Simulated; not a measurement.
# Angle-resolved view of the (100) face of CsCl-type SnSb (slab Sn2Sb3), part 2 of 4

Aim: the bands that angle-resolved photoemission would see on the (100) face of CsCl-type SnSb (slab Sn2Sb3), and the vacuum level.

DFT, PBEsol, plane-wave PAW, default files, scalar-relativistic (the session's first sound run).

So far, work function, upper face (eV): step 2 (relaxation) 4.63.

## 3. Layer-resolved bands, DOS and potential (continued)

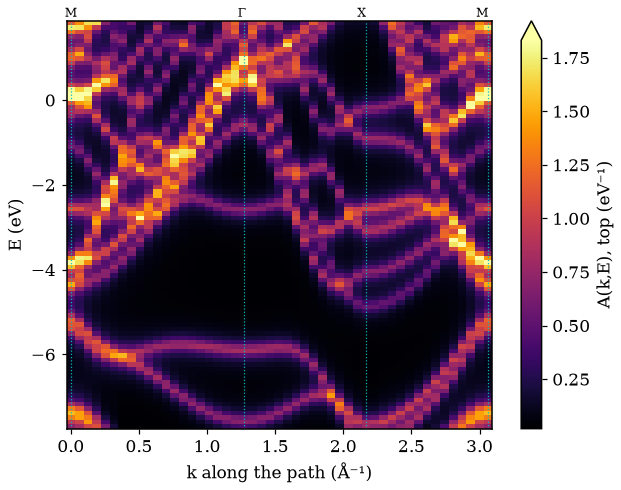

A(k,E), top over k along the path and E. Zero: Fermi level.

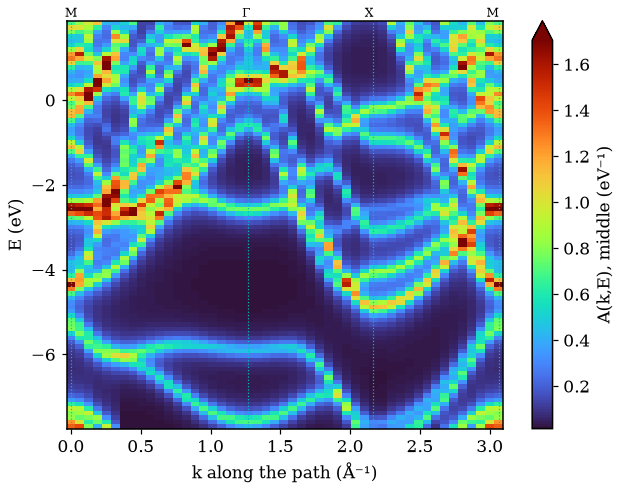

A(k,E), middle over k along the path and E. Zero: Fermi level.

Peaks of A(k,E) at the labelled points: for each region the eleven nearest the zero at most, each over 6 % of that point's highest, and the highest may be left out; weight and spread sum the levels within three half widths or 0.3 eV, so near peaks share levels. Peaks of the spectral function, the first 40 of 74 rows:

```
point  weight on  E (eV)  A (1/eV)  weight near the peak  rms spread of levels (eV)
    M      total    -7.4     3.902                     3                       0.16
    M      total   -5.36     3.071                     2                      0.108
    M      total    -5.2     3.114                     2                      0.108
    M      total   -4.36     4.738                     2                          0
    M      total   -3.84     4.702                     2                          0
    M      total   -2.56     4.414                     2                          0
    M      total   -1.08       2.4                     1                          0
    M      total   -0.32      2.92                     2                      0.225
    M      total    0.14     6.729                     3                      0.014
    M      total    1.02     3.703                     2                      0.082
    M      total     1.7     4.524                     2                          0
    M        top    -7.4     1.558                 1.012                      0.133
    M        top    -5.2     1.188                 0.755                      0.108
    M        top   -4.36     1.493                 0.604                          0
    M        top   -3.84     2.121                 0.934                          0
    M        top   -2.56     1.122                 0.499                          0
    M        top   -1.08     0.617                 0.247                          0
    M        top    -0.3     0.838                 1.491                      0.175
    M        top    0.14     2.733                 1.244                      0.014
    M        top    1.04     1.206                 0.635                      0.081
    M        top     1.7     1.739                 0.776                          0
    M     middle   -7.66     1.442                 0.977                      0.185
    M     middle    -7.3     0.931                 0.977                      0.185
    M     middle   -5.36     0.804                 0.489                      0.107
    M     middle   -4.36      1.75                 0.791                          0
    M     middle   -3.86      0.46                 0.132                          0
    M     middle   -2.56      2.17                 1.002                          0
    M     middle   -1.08     1.164                 0.505                          0
    M     middle   -0.32     1.245                  0.53                      0.094
    M     middle    0.14      1.26                 0.511                      0.006
    M     middle    0.98     1.302                  0.73                      0.081
    M     middle     1.7     1.044                 0.448                          0
    Γ      total   -7.58     2.138                     1                          0
    Γ      total    -5.9     2.153                     1                          0
    Γ      total    -2.6     2.163                     1                          0
    Γ      total   -0.58     2.304                     1                          0
    Γ      total    0.42     4.746                     2                          0
    Γ      total    0.92     4.983                     3                      0.188
    Γ      total     1.3     3.009                     3                      0.188
    Γ        top   -7.58     0.709                 0.331                          0
```

The DOS has structure finer than the step of the table below, so its rows give means over 2.5 eV, whole bins alone (the curve runs from -30.0 to 4.53 eV). Peaks (eV: height): total -28.88: 98.6, -21.38: 70.3; Sb 5p -1.38: 3.01, -0.07: 3.26, 1.02: 3.04, 2.23: 2.42; Sb 5s -9.97: 1.27, -9.57: 1.59, -9.07: 1.74, -8.68: 1.83; Sn 5p 2.33: 1.95, 2.92: 1.60, 3.33: 1.67, 3.73: 1.91; Sn 5s -7.08: 1.27, -6.28: 1.17, -5.88: 1.36, -0.38: 0.420.

Table of DOS by E, zero at the Fermi level; means over each step; values in states/eV/cell:

```
E (eV)  total    Sb 5p    Sb 5s    Sn 5p   Sn 5s    Sn 4d    Sb 4d
 -27.5   2.48   2.4e-4   2.9e-5   8.1e-4  1.8e-4   1.2e-4     2.47
 -25.0      0        0        0        0       0        0        0
 -22.5   6.57  0.00635  0.00213  0.00183  3.4e-4     6.56   4.5e-4
 -20.0   1.43  0.00121   3.4e-4   3.9e-4  7.4e-5     1.43        0
 -17.5      0        0        0        0       0        0        0
 -15.0      0        0        0        0       0        0        0
 -12.5  0.194   0.0171   0.0988   0.0188  0.0592        0        0
 -10.0   1.61    0.144    0.986    0.301   0.171  0.00168   4.0e-4
  -7.5   1.69    0.262    0.733    0.105   0.581  0.00217   8.1e-4
  -5.0   1.12    0.421    0.170    0.236   0.282   6.7e-4   5.3e-4
  -2.5   2.95     1.73    0.182    0.816   0.177  0.00349  0.00156
   0.0   3.22     2.15   0.0903    0.641   0.231  0.00315  0.00125
   2.5   3.24     1.55   0.0707     1.30  0.0680  0.00144  0.00132
```

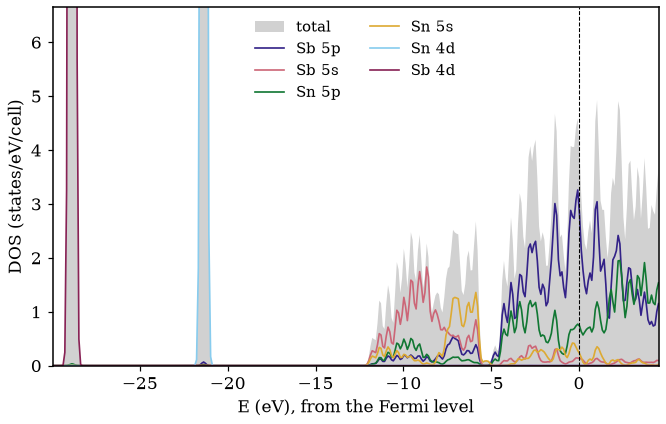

DOS, plotted against E. The peaks of deep states run off the scale.

Simulated valence spectra by photon energy, shown to 13 eV, since a deeper line would dwarf them at some energies; the 100 % can be that line's tail at the edge; this run's widths, added to any smearing of the DOS itself: Gaussian 0.45 eV, Lorentzian 0.2 eV plus 0.03 an eV of depth. Table of intensity by binding energy, zero at the Fermi level; values in % of the maximum within 13 eV:

```
binding energy (eV)  21.2 eV  40.8 eV  1486.7 eV  2984.3 eV  8047.8 eV
                 -1     3.31     4.58       5.96       4.88       3.84
                  0     63.9     64.5       62.7       61.9       57.0
                  1     82.6     86.7       83.0       82.6       77.8
                  2     73.6     76.3       76.4       75.8       71.4
                  3     84.0     84.2       87.9       87.3       82.1
                  4     52.8     49.8       55.3       53.9       48.8
                  5     10.6     13.7       20.6       19.6       19.7
                  6     12.9     31.1       66.3       71.4       88.6
                  7     17.5     37.9       76.1       81.4       99.4
                  8     9.77     28.9       60.2       63.7       78.3
                  9     12.1     36.3       76.0       80.8       99.7
                 10     13.7     33.7       67.6       70.6       84.7
                 11     6.77     23.6       46.2       46.3       53.7
                 12        -     12.4       23.4       20.1       20.1
```

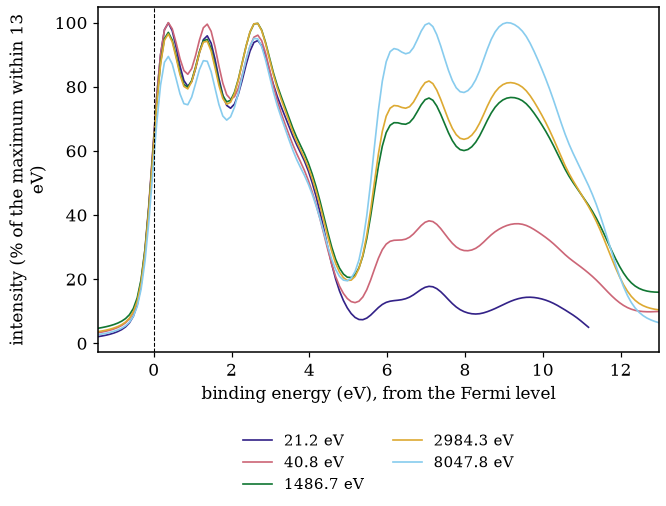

Intensity against binding energy.

Maxima picked by a test of local sharpness, so broad peaks and shoulders can be missing; peaks within 0.45 eV of a curve's cut are left out. Valence peaks, by row:

```
photon energy (eV)  binding energy (eV)  height (% of the maximum within 13 eV)  main shell  its share (%)
              21.2                 9.65                                   14.37       Sn 5p          53.16
              21.2                  7.1                                   17.78       Sb 5p          80.13
              21.2                 2.65                                   94.54       Sb 5p          77.16
              21.2                 1.35                                   96.01       Sb 5p           85.1
              21.2                 0.35                                     100       Sb 5p          87.49
              40.8                21.35                                    2816       Sn 4d          99.97
              40.8                 9.35                                   37.29       Sb 5s          54.43
              40.8                  7.1                                   38.21       Sb 5p          34.08
              40.8                 2.65                                   96.22       Sb 5p          75.03
              40.8                 1.35                                   99.64       Sb 5p          82.62
              40.8                 0.35                                     100       Sb 5p          84.62
              1487                28.85                                    3961       Sb 4d          99.74
              1487                21.35                                    2652       Sn 4d          99.11
              1487                  9.2                                   76.66       Sb 5s          70.01
              1487                 7.05                                    76.5       Sn 5s          42.08
              1487                  6.2                                   68.85       Sn 5s          46.77
              1487                 2.65                                     100       Sb 5p          55.67
              1487                 1.35                                   95.07       Sb 5p          65.17
              1487                 0.35                                   97.07       Sb 5p          69.31
              2984                28.85                                    2199       Sb 4d          99.73
              2984                21.35                                    1463       Sn 4d          99.07
              2984                 9.15                                    81.3       Sb 5s          75.77
              2984                 7.05                                   81.82       Sn 5s           45.4
              2984                  6.2                                   74.19       Sn 5s          50.08
              2984                 2.65                                     100       Sb 5p          54.97
              2984                 1.35                                   94.53       Sb 5p          64.65
              2984                 0.35                                   96.59       Sb 5p          68.89
              8048                28.85                                   732.1       Sb 4d           99.7
              8048                21.35                                   478.6       Sn 4d          98.92
              8048                  9.1                                     100       Sb 5s          83.42
              8048                 7.05                                   99.89       Sn 5s          50.14
              8048                  6.2                                   91.93       Sn 5s          54.49
              8048                  2.6                                   95.32       Sb 5p          49.42
              8048                  1.3                                   88.48       Sb 5p          59.07
              8048                 0.35                                   89.57       Sb 5p          63.74
```

The planar mean, electrostatic potential oscillates, so the rows of the table below give means over windows of 1.17 Å about each position, cut where the curve ends. Its maxima inside the range that stand out by 2 % of the span (Å: eV): 7.3: -3.56, 8.2: -1.37, 9.3: -0.377, 11.7: -0.377, 12.8: -1.37, 13.7: -3.56. Its minima: 6.4: -6.93, 7.6: -4.00, 8.8: -3.20, 10.5: -6.89, 12.3: -3.20, 13.4: -4.00, 14.6: -6.93.

From the Fermi level. Table of planar mean, electrostatic potential by z; means over each step:

```
z (Å)  planar mean, electrostatic potential (eV)
 0.58                                       4.64
 1.75                                       4.64
 2.92                                       4.63
 4.09                                       4.42
 5.26                                      0.452
 6.43                                      -6.16
 7.60                                      -3.28
 8.77                                      -2.00
 9.95                                      -4.16
11.11                                      -3.86
12.29                                      -2.04
13.45                                      -3.44
14.62                                      -6.15
15.79                                      0.861
16.96                                       4.44
18.13                                       4.63
19.30                                       4.64
20.48                                       4.64
```

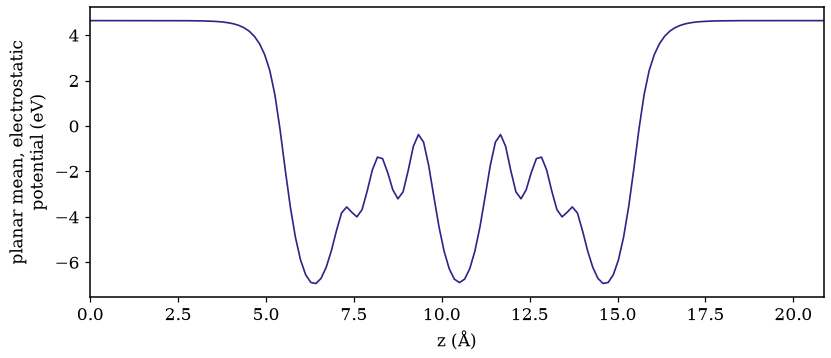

Planar mean, electrostatic potential, plotted against z.

Sums over each group's atoms; left-over states aren't shared out by site. Site centres, by row:

```
       group  element  shell  occupied states  centre of occupied part (eV)  centre up to the window's top (eV)
     layer 1       Sb     5s            1.849                        -8.091                              -7.493
     layer 1       Sb     5p            3.108                        -2.681                             -0.6166
     layer 1       Sb     4d            9.998                        -28.82                              -28.82
     layer 2       Sn     5s            1.776                        -6.129                              -5.365
     layer 2       Sn     5p            2.171                        -4.249                             -0.4444
     layer 2       Sn     4d            9.996                        -21.35                              -21.34
     layer 3       Sb     5s            1.852                        -8.083                              -7.455
     layer 3       Sb     5p            3.083                            -3                              -0.851
     layer 3       Sb     4d            9.998                        -28.91                               -28.9
other layers       Sn     5s            1.776                        -6.129                              -5.365
other layers       Sn     5p            2.171                        -4.249                             -0.4444
other layers       Sn     4d            9.996                        -21.35                              -21.34
other layers       Sb     5s            1.849                        -8.091                              -7.493
other layers       Sb     5p            3.108                        -2.681                             -0.6166
other layers       Sb     4d            9.998                        -28.82                              -28.82
```

Window up to 4.5 eV. Shell moments, by row:

```
element  shell  occupied states an atom  centre of occupied part (eV)  rms width of occupied part (eV)  centre up to the window's top (eV)  rms width up to the window's top (eV)
     Sb     5s                     1.85                        -8.088                            2.583                               -7.48                                  3.514
     Sb     5p                      3.1                        -2.787                            2.645                             -0.6933                                  3.207
     Sb     4d                    9.998                        -28.85                           0.4626                              -28.85                                 0.6264
     Sn     5s                    1.776                        -6.129                            3.039                              -5.365                                  3.711
     Sn     5p                    2.171                        -4.249                            3.495                             -0.4444                                  4.234
     Sn     4d                    9.996                        -21.35                           0.6181                              -21.34                                 0.7548
```

Table of broadened DOS, unweighted empty DOS by E, zero at the Fermi level; read off at these points:

```
E (eV)  broadened DOS, unweighted empty DOS (states/eV/cell)
 -0.93                                                3.2e-5
 -0.53                                                0.0268
 -0.12                                                 0.918
 -0.03                                                  1.42
  0.17                                                  2.21
  0.57                                                  2.68
  0.97                                                  3.70
  1.07                                                  3.71
  1.38                                                  2.98
  1.68                                                  2.73
  2.08                                                  3.75
  2.27                                                  3.93
  2.48                                                  3.54
  2.88                                                  3.24
  3.17                                                  3.21
  3.58                                                  3.24
  3.98                                                  2.95
```

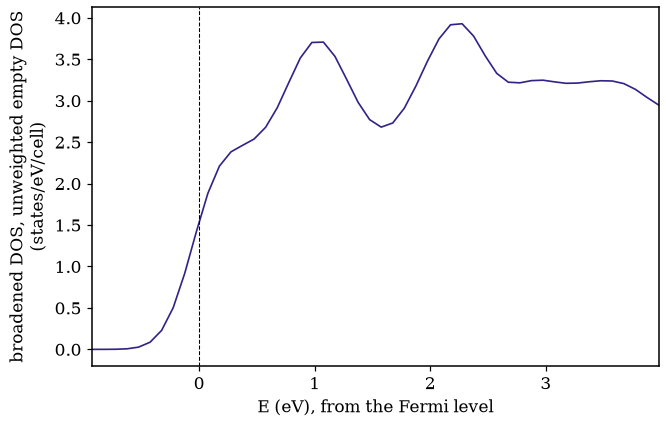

Broadened DOS, unweighted empty DOS, plotted against E.

The spectra weight each projected shell by its atomic cross section (Dirac–Hartree–Slater) and angular factor, for unpolarised light with the analyser at 60° from the beam. Broadening, on top of any smearing of the DOS itself: a Gaussian of 0.45 eV and a Lorentzian of 0.2 eV plus 0.03 times the binding energy (full widths), Fermi edge at 20 K. Each atom is damped by exp[−depth/(λ cos θ)], θ = 60° from the normal, λ from the universal curve. Curves are cut 10 eV under the photon energy, above any shell that the free atom's threshold puts out of reach, or at the lower edge of the window: 11.2 eV at 21.2 eV, 27.8 eV at 40.8 eV, 30 eV at 1486.7 eV, 30 eV at 2984.3 eV and 30 eV at 8047.8 eV. Dipole terms alone, which is rough above 3 keV; no background, satellites or final-state effects.

Share of each shell in the spectrum's area (%), by photon energy:

```
shell  21.2 eV  40.8 eV  1486.7 eV  2984.3 eV  8047.8 eV
Sb 5s      0.6      2.0        2.2        4.2       13.4
Sb 5p     78.0      7.1        2.5        4.1        8.4
Sb 4d      0.0      0.0       56.9       53.8       42.1
Sn 5s      0.2      0.7        1.1        2.2        7.1
Sn 5p     21.2      1.4        0.8        1.4        2.8
Sn 4d      0.0     88.8       36.5       34.2       26.3
```

Regions along c: top from 12.2 to 18.7 Å, middle from 8.8 to 12.2 Å.

States with weight above 0.08 nearest the zero at M of the zone, within the window kept, -8.0 to 1.9 eV (levels that the program groups as degenerate share a row):

```
E (eV)  weight, total  weight, top  weight, middle
 -4.37           2.00         0.60            0.79
 -3.84           2.00         0.93            0.13
 -2.56           2.00         0.50            1.00
 -1.09           1.00         0.25            0.51
 -0.33           1.00         0.25            0.51
  0.12           1.00         0.49            0.02
  0.15           2.00         0.76            0.49
  0.93           1.00         0.31            0.39
  1.09           1.00         0.33            0.34
  1.71           2.00         0.78            0.45
```

States with weight above 0.08 nearest the zero at Γ of the zone, within the window kept, -8.0 to 1.9 eV (levels that the program groups as degenerate share a row):

```
E (eV)  weight, total  weight, top  weight, middle
 -7.57           1.00         0.33            0.34
 -5.90           1.00         0.39            0.21
 -2.59           1.00         0.32            0.35
 -0.58           1.00         0.37            0.27
  0.42           2.00         0.60            0.81
  0.92           2.00         0.95            0.11
  1.32           1.00         0.38            0.24
```

States with weight above 0.08 nearest the zero at X of the zone, within the window kept, -8.0 to 1.9 eV (levels that the program groups as degenerate share a row):

```
E (eV)  weight, total  weight, top  weight, middle
 -7.64           1.00         0.42            0.15
 -4.87           1.00         0.24            0.52
 -4.07           1.00         0.31            0.38
 -3.08           1.00         0.36            0.28
 -2.56           1.00         0.45            0.10
 -0.92           1.00         0.34            0.31
 -0.21           1.00         0.31            0.38
```

The largest force component on a free atom is 0.294 eV/Å, so the geometry isn't quite at rest for these settings. At the Fermi level the DOS is 4.19 states/eV a cell, and on the broadened curves Sb 5p holds 70 % of the total there.

The run (SCF, states at listed k-points, fields at the nuclei and DOS, PBEsol, Sn2Sb3, 5 atoms, k-mesh 10×10×1, cutoff 420 eV) took 8.7 s on 4 threads of AMD EPYC 7B13 (Zen 3), shared host.

(Continued in part 3 of 4.)

[Logs are printed without paths, hosts, clocks, repeated set-up lines and the standing remarks that a program may print on its own settings, such as how far it seeks lower states.]

[Hosts, paths, dates, database ids (printed as entryN), source tags and the programs' standing remarks are cut or masked in the printed files.]

[Maps of the electrostatic potential energy from the program leave out the sawtooth potential of an applied field or a dipole correction, so their vacuum need not be flat; work functions include it.]
